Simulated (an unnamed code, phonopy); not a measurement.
## MgS (Niningerite): B_T against temperature, fitted and tested on a withheld row

System: MgS (Niningerite), 1 Mg and 1 S in the cell, space group Fm-3m. Cell as run: a = 3.698, b = 3.698, c = 3.698 Å, angles 60.0, 60.0, 60.0°, 2 atoms. From the study “Quasi-harmonic thermodynamics of MgS (Niningerite, Fm-3m)”.

Method: DFT PBE, scalar-relativistic, plane waves, PAW (unnamed code).

Phonopy-qha, vinet fit of F(V) at each temperature.

The table, with one value held back:

```tsv
temperature (K)	B_T (GPa)
100	71.41
150	70.45
200	69.35
250	68.18
300	66.95
350	?
400	64.35
450	62.98
500	61.56
550	60.09
600	58.57
650	57.00
700	55.37
750	53.69
```

**Question.** Fit the rows given and predict the B_T at temperature = 350 K.

**Law.** Once most modes are excited, both the growth of the volume and the vibrations' own part of the curvature go almost in proportion to T, so B_T is close to a straight line. Only rows from 300 K up are used. In symbols, B_T = c0 + c1 τ, τ = T/100 K, with B_T in GPa.

**Fit.** Least squares on 9 rows: the means are 5.44444 for τ and 60.0622 for the value; the sums about the means are Sxx = 17.2222 and Sxy = -50.9089. So c1 = Sxy/Sxx = -2.956 and c0 = 60.0622 − c1 × 5.44444 = 76.156.

```tsv
temperature (K)	τ	computed	fit	computed − fit
300	3	66.95	67.288	-0.338
400	4	64.35	64.332	0.018
450	4.5	62.98	62.854	0.126
500	5	61.56	61.376	0.184
550	5.5	60.09	59.898	0.192
600	6	58.57	58.420	0.150
650	6.5	57.00	56.942	0.058
700	7	55.37	55.464	-0.094
750	7.5	53.69	53.986	-0.296
```

The modulus falls by 2.96 GPa for each 100 K, 4.4 % of its value at 300 K.

**Prediction.** At temperature = 350 K, τ = 3.5, so the law predicts 65.810 GPa. The computed value is 65.68 GPa, 0.130 below the prediction (0.2 % of it). The row lies between fitted rows, so this is an interpolation. The miss is smaller than the rms residual of the fit, 0.190.

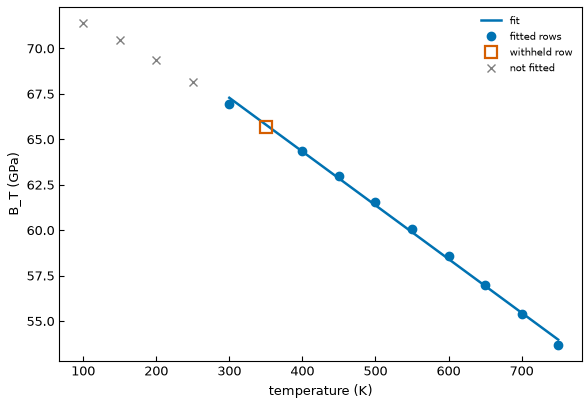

The rows, the fitted law and the withheld row.

Measured cost of this study's runs, whether or not they are used above (unnamed code, PBE, MgS, 2 atoms, k-mesh 8×8×8), all on 4 threads of Intel Xeon Platinum 8488C (Sapphire Rapids), shared host:

| run | cutoff | q-mesh | wall time |
| --- | --- | --- | --- |
| cell relaxation | 420 eV | – | 1.1 s |
| DFPT phonons and thermal expansion | 487.2 eV | 4×4×4 | 4 min |

[Logs are printed without paths, hosts, clocks, repeated set-up lines and the standing remarks that a program may print on its own settings, such as how far it seeks lower states.]

[Hosts, paths, dates, database ids (printed as entryN), source tags and the programs' standing remarks are cut or masked in the printed files.]

[A step with changed settings may run another functional than the one named; its input shows which.]

[Pressures of single members of a volume series are the stress at the run's cutoff; with an incomplete basis they can lie off −dE/dV of the same runs, and they are not shown converged.]
